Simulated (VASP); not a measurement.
# AgCl: density of states

Chlorargyrite (AgCl), cubic, space group Fm3̄m (No. 225), a = 5.516 Å. A SCAN calculation by VASP (10 × 10 × 10 k-points). The cell was relaxed with SCAN. Zero is the top of the valence band.

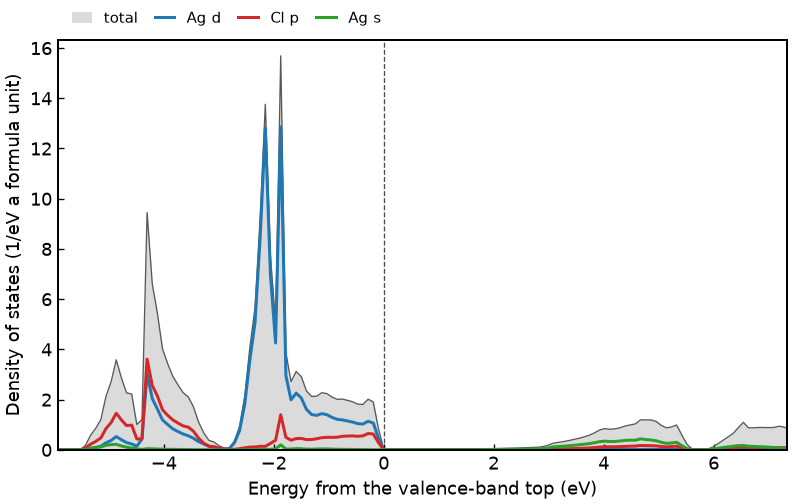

Between 0 and 1.33 eV the mesh has no states: that is the gap. From about −5.4 eV up to zero the filled states follow one another without a break and hold 16 electrons a formula unit; taken together they are mostly Ag d (about 60 %), then Cl p (20 %). The run's other 2 electrons a formula unit lie deeper. In the first eV above the gap the states are mainly Ag s (about 35 %). Gaps from SCAN tend to fall short of measured ones. Just above the gap the states are so sparse that the curve seems empty up to about 2.8 eV. Shares are parts of the total, and like the curves by orbital they count only what lies inside spheres round the atoms.

The run (VASP, SCF and DOS, SCAN, AgCl, 2 atoms, k-mesh 10×10×10, cutoff 400 eV) took 40 s on 2 MPI ranks of Intel Xeon 6975P-C (Granite Rapids), shared host.
